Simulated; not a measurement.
Single-point calculation, with input and output: GaIr

- system: GaIr (2 atoms in the cell)
- method: DFT, PBEsol, all-electron LAPW, scalar-relativistic; levels and slopes on a fine mesh, independent-particle optical spectra, no spin polarisation

The structure derives from an entry of the Crystallography Open Database.

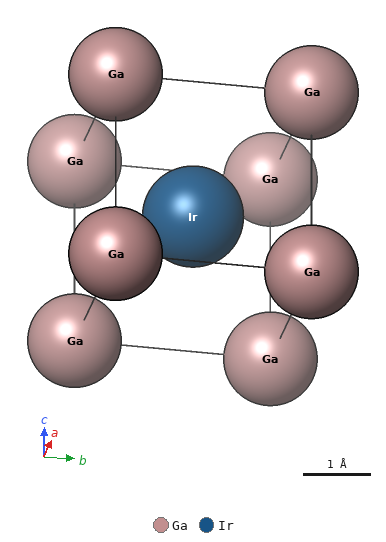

*The structure (spheres-only view of the cell of the calculation, seen at an oblique angle).*

## Input file
```yaml
crystal:
  lattice:
    - [3.01966063023, 0.0, 0.0]
    - [0.0, 3.01966063023, 0.0]
    - [0.0, 0.0, 3.01966063023]
  atoms:
    - { symbol: Ga, position: [0.0, 0.0, 0.0] }
    - { symbol: Ir, position: [0.5, 0.5, 0.5] }
kpoints:
  mp_grid: { grid: [10, 10, 10] }
scf:
  occupations: { method: fermi_dirac, width: 0.1 }
hamiltonian:
  xc: pbesol
  pseudopotentials: { kind: all_electron, lapw: { basis_error: 0.001 } }
output:
  forces: true
  stress: true
  eigenvalues: true
  eigenstates:
    nscf_kmesh: { grid: [20, 20, 20] }
    de_dk: true
    e_range: [-14, 14]
  optics:
    e_range: [0, 20]
    de: 0.2
    sigma: 0.1
    bands: { spectra_wanted_up_to: 20 }
    nscf_kmesh: { grid: [20, 20, 20] }
    drude_damping: 0.05
checkpoint:
  write: ck
  write_wavefunctions: false
```

Run on 1 thread of Arm Neoverse V1, 24 GiB of memory available, shared host.

Launch command:
```bash
dft run input.yaml --threads 1 --pin off --max-ram 3072MiB --backend cpu --events-out ev --progress --plain --runs-dir out
```

## Log
```
LAPW: plane waves up to 8.751 Å⁻¹, error target 1.0e-3 eV per atom; small_component_spin mean_spin; Ga in spheres of 1.275 Å, 21 of its electrons in bands, Dirac shells []; Ir in spheres of 1.340 Å, 41 of its electrons in bands, Dirac shells [] (how accurate: hamiltonian.pseudopotentials.lapw.basis_error, Limitations)
Engine: dft, aarch64-unknown-linux-gnu
Pseudopotentials: kind: all_electron
Pseudopotential: Ga, LAPW, valence charge 21, lapw/all_electron/scalar/gaussian/Ga, Koelling and Harmon's equation, gaussian nucleus
Pseudopotential: Ir, LAPW, valence charge 41, lapw/all_electron/scalar/gaussian/Ir, Koelling and Harmon's equation, gaussian nucleus
Functional definition: PBEsol
  exchange = pbesol_x
  correlation = pbesol_c
Crystal: 2 atoms, lattice volume = 27.534 Å³
Basis set: ecut = 291.7605987547722 eV, 305 PW (Γ), exchange–correlation at level 2
Bands: 38, of which v1, the nominal top of the filled ones, is band 31 counted from 1 (30 counted from 0)
Symmetry: 48 space group operations
Space group: Pm-3m (ITA 221), of the structure as read, at distance tolerance 3.0e-5 Å
k-points: 56 of 1000
Non-local potential: Ga, projectors of the file, none
Non-local potential: Ir, projectors of the file, none
Initial density: superposition of atomic densities (chi_scale 0.1, normalization cell, long waves kept (reshape's long-wave potential 0.00 eV rms))
Initial wavefunctions: plane waves of lowest kinetic energy (no species holds an atomic orbital)
Functional: x = pbesol(κ = 0.804, μ = 0.12345679012345678), c = pbesol(β = 0.046)
iter 1 solved again at ethr=5.66e-4 eV; its pass at ethr=1.00e-1 eV (dr2=3.51e-1 eV) is discarded
SCF iter   1: F=—  HF=-537750.843414 eV  |F-HF|=—  |Δ(HF+E_count)|=         —  Δρ=2.93e-2  dr2=3.51e-1  ethr=5.66e-4  ⟨swp⟩=2.6  Hψ=13247  notcnv=0
preconditioner: auto → Kerker (q_TF=auto, 3.124 Å⁻¹)  [metal: Δε(μ)=0.072 eV  Ē_g=17.278 eV  σ=0.100 eV  W_gap=0.18  n_scr=18 (ndim 8)  ℏωp=33.2 eV  f_vac=0.000  D(μ)=0.83/eV (n_scr^D=6)]
SCF iter   2: F=—  HF=-537750.632056 eV  |F-HF|=—  |Δ(HF+E_count)|=   2.11e-1  Δρ=1.35e-2  dr2=5.26e-2  ethr=5.66e-4  ⟨swp⟩=2.0  Hψ=6431  notcnv=0
SCF iter   3: F=—  HF=-537750.604105 eV  |F-HF|=—  |Δ(HF+E_count)|=   2.80e-2  Δρ=1.22e-2  dr2=6.74e-2  ethr=8.48e-5  ⟨swp⟩=2.0  Hψ=6082  notcnv=0
SCF iter   4: F=—  HF=-537750.581054 eV  |F-HF|=—  |Δ(HF+E_count)|=   2.31e-2  Δρ=4.79e-3  dr2=9.08e-3  ethr=8.48e-5  ⟨swp⟩=2.0  Hψ=5995  notcnv=0
SCF iter   5: F=—  HF=-537750.582225 eV  |F-HF|=—  |Δ(HF+E_count)|=         —  Δρ=3.19e-3  dr2=5.48e-3  ethr=1.46e-5  ⟨swp⟩=2.0  Hψ=6083  notcnv=0
the basis was enlarged: its passes take 314.0 KiB over the memory plan, 1 of 1 planned eigensolver slots
iter 6 solved again at ethr=5.17e-7 eV; its pass at ethr=8.83e-6 eV (dr2=3.21e-4 eV) is discarded
SCF iter   6: F=—  HF=-537750.579901 eV  |F-HF|=—  |Δ(HF+E_count)|=   2.32e-3  Δρ=9.45e-4  dr2=3.20e-4  ethr=5.17e-7  ⟨swp⟩=2.0  Hψ=10425  notcnv=0
SCF iter   7: F=—  HF=-537750.579848 eV  |F-HF|=—  |Δ(HF+E_count)|=   5.36e-5  Δρ=4.80e-4  dr2=5.28e-5  ethr=5.17e-7  ⟨swp⟩=2.0  Hψ=6082  notcnv=0
SCF iter   8: F=—  HF=-537750.579843 eV  |F-HF|=—  |Δ(HF+E_count)|=   4.33e-6  Δρ=1.37e-4  dr2=3.62e-6  ethr=8.52e-8  ⟨swp⟩=2.0  Hψ=6082  notcnv=0
SCF iter   9: F=—  HF=-537750.579844 eV  |F-HF|=—  |Δ(HF+E_count)|=   4.30e-7  Δρ=2.88e-5  dr2=1.81e-7  ethr=5.84e-9  ⟨swp⟩=2.0  Hψ=6082  notcnv=0
SCF iter  10: F=—  HF=-537750.579844 eV  |F-HF|=—  |Δ(HF+E_count)|=   4.51e-8  Δρ=1.06e-5  dr2=3.35e-8  ethr=2.92e-10  ⟨swp⟩=2.0  Hψ=6082  notcnv=0
SCF iter  11: F=—  HF=-537750.579844 eV  |F-HF|=—  |Δ(HF+E_count)|=  4.66e-10  Δρ=4.10e-6  dr2=4.69e-9  ethr=5.40e-11  ⟨swp⟩=2.0  Hψ=6082  notcnv=0
SCF iter  12: F=—  HF=-537750.579844 eV  |F-HF|=—  |Δ(HF+E_count)|=   4.07e-9  Δρ=1.38e-6  dr2=5.03e-10  ethr=7.56e-12  ⟨swp⟩=2.0  Hψ=6082  notcnv=0
SCF iter  13: F=—  HF=-537750.579844 eV  |F-HF|=—  |Δ(HF+E_count)|=  5.82e-10  Δρ=4.10e-7  dr2=3.97e-11  ethr=6.29e-12 (applied; sched 1.00e-12)  ⟨swp⟩=2.0  Hψ=6082  notcnv=0
SCF iter  14: F=—  HF=-537750.579844 eV  |F-HF|=—  |Δ(HF+E_count)|=  3.49e-10  Δρ=9.80e-8  dr2=1.85e-12  ethr=6.29e-12 (applied; sched 1.00e-12)  ⟨swp⟩=2.0  Hψ=6082  notcnv=0
SCF iter  15: F=-537750.579844 eV  HF=-537750.579844 eV  |F-HF|=1.16e-10  |Δ(HF+E_count)|=  5.82e-10  Δρ=2.94e-8  dr2=8.28e-14  ethr=6.29e-12 (applied; sched 1.00e-12)  ⟨swp⟩=2.0  Hψ=6082  notcnv=0
SCF 1 converged in 15 iterations: F = -537750.579844 eV  dr2 = 8.28e-14
```

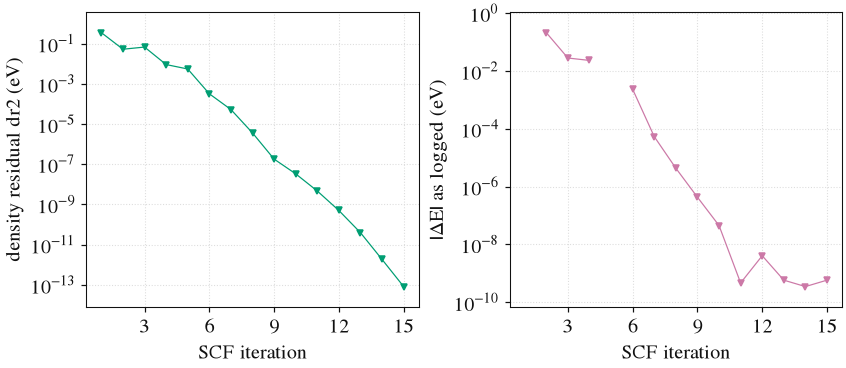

*Convergence of the self-consistent field: density residual dr2 and size of the energy change against the SCF iteration.*

The residual falls almost steadily, with no more than small rises.

```
NSCF: frozen V_eff on 286 k-points
NSCF: frozen V_eff on 286 k-points
SCF converged after 15 iterations
Free energy (F): -537750.579844 eV
Harris-Foulkes:  -537750.579844 eV  (|F-HF|=1.16e-10)
Internal energy: -537750.555019 eV  (E = F + TS)
E sigma→0 (E₀):  -537750.567431 eV
Entropy (-TS):   -0.024825 eV (-12.413 meV/atom)
Fermi energy:    25.131902 eV
--- Per-component energies (eV) ---
  E_band       = -3634.181436
  E_kinetic    = 602514.280061
  E_xc         = -11359.832073
  E_electrostatic = -1128905.003007  (all electrons and nuclei)
  E_smearing   = -0.024825  (= −TS)
  E_closure    = 0.000000  (closes the sum)
  E_atoms      = -537736.243388  (free atoms, spherical and without spin; not in F)
  Σ components = -537750.579844   (vs F -537750.579844, Δ=0.00e0)
  Basis errors (estimates in eV, not in F): energy 2.8e-4 per atom: plane waves 2.4e-4 (1.2e-4 summed), levels above the bands 9.4e-59, relativity 3.5e-8, radial functions 4.0e-5, core shells 6.0e-7; eigenvalues (radial functions only) 3.3e-6; not estimated: angular momenta, meshes, grids; target (lapw.basis_error) 1.0e-3; muffin-tin radii Ga 1.275 Å, Ir 1.340 Å
--- Forces (eV/Å), atoms counted from 1 ---
  atom   1  Ga    -0.00000000     0.00000000     0.00000000
  atom   2  Ir    -0.00000000     0.00000000     0.00000000
  max |Σ_I F_I| component: 4.90e-30 eV/Å
--- Stress (GPa, compression-positive) ---
        0.046211       0.000000      -0.000000
        0.000000       0.046211      -0.000000
       -0.000000      -0.000000       0.046211
  P = ⅓ Tr σ = 0.0462 GPa (0.462 kbar)
--- Band table (eV; the first three rows and the last of 56) ---
  k-point 0: bands = ["-259.8850", "-259.8850", "-259.8391", "-259.8391", "-259.8391", "-118.6866", "-69.5928", "-69.5928", "-69.5928", "-67.3933", "-31.7581", "-31.7581", "-31.7581", "-31.7331", "-31.7331", "-31.7331", "-31.7007", "-24.2319", "-24.2319", "-24.2319", "9.5833", "9.5833", "9.8393", "9.8393", "9.8393", "12.2525", "19.9779", "19.9779", "23.6945", "23.6945", "23.6945", "28.9151", "28.9151", "28.9151", "34.3904", "37.6006", "37.6006", "42.8091"]
  k-point 1: bands = ["-259.8850", "-259.8850", "-259.8391", "-259.8391", "-259.8391", "-118.6866", "-69.5930", "-69.5928", "-69.5928", "-67.3928", "-31.7583", "-31.7581", "-31.7581", "-31.7331", "-31.7331", "-31.7331", "-31.7007", "-24.2458", "-24.2308", "-24.2308", "9.5897", "9.6067", "9.8345", "9.8345", "9.8422", "12.4527", "20.0074", "20.0259", "23.3822", "23.3822", "23.6990", "27.8983", "29.4243", "29.4243", "35.1129", "37.0063", "38.3222", "42.9046"]
  k-point 2: bands = ["-259.8850", "-259.8850", "-259.8391", "-259.8391", "-259.8391", "-118.6865", "-69.5934", "-69.5928", "-69.5928", "-67.3915", "-31.7587", "-31.7580", "-31.7580", "-31.7331", "-31.7329", "-31.7329", "-31.7007", "-24.2821", "-24.2279", "-24.2279", "9.6064", "9.6672", "9.8222", "9.8222", "9.8499", "13.0417", "20.0112", "20.0870", "22.7268", "22.7268", "23.7111", "26.2585", "30.6755", "30.6755", "35.7423", "35.8246", "40.6969", "42.4466"]
  k-point 55: bands = ["-259.8850", "-259.8850", "-259.8391", "-259.8391", "-259.8391", "-118.6864", "-69.5942", "-69.5942", "-69.5942", "-67.3788", "-31.7592", "-31.7592", "-31.7592", "-31.7323", "-31.7323", "-31.7323", "-31.7011", "-24.3457", "-24.3457", "-24.3457", "9.6892", "9.6892", "9.6892", "9.9972", "9.9972", "18.4688", "18.4688", "18.4688", "23.4227", "25.0646", "25.0646", "28.5890", "28.5890", "28.5890", "31.4163", "32.3607", "32.3607", "32.3607"]
--- Fermi surface from the table of eigenstates, both spin states counted (twice the sheets' area in a run without spin) ---
  How far the three rows differ hints at the mesh's error and does not bound it.
  reading                E - E_F (eV)   area (Å⁻²)  resistivity times mean free path along x, y, z (Ω·m²), under one mean free path over the surface
  by tetrahedra                0.0532       15.372  1.9887e-15  1.9887e-15  1.9887e-15
  by the states' slopes        0.0636       16.657  1.8354e-15  1.8354e-15  1.8354e-15
  on every second point        0.0251        9.946  3.0738e-15  3.0738e-15  3.0738e-15
```

## Results in brief

- outcome: converged
- space group (tolerance 0.01 Å): Pm-3m (221)
- electrons in bands (core shells apart): 62
- free energy: −537750.5798 eV
- Fermi energy: 25.132 eV
- pressure: 0.05 GPa
- largest force (length of the vector): under 0.001 eV/Å
- wall time: 4.4 min
- peak memory: 0.58 GiB

## Remarks

Warnings of the run: the optical spectrum is taken on partly filled bands. Spin–orbit coupling is left out, which matters for Ir.
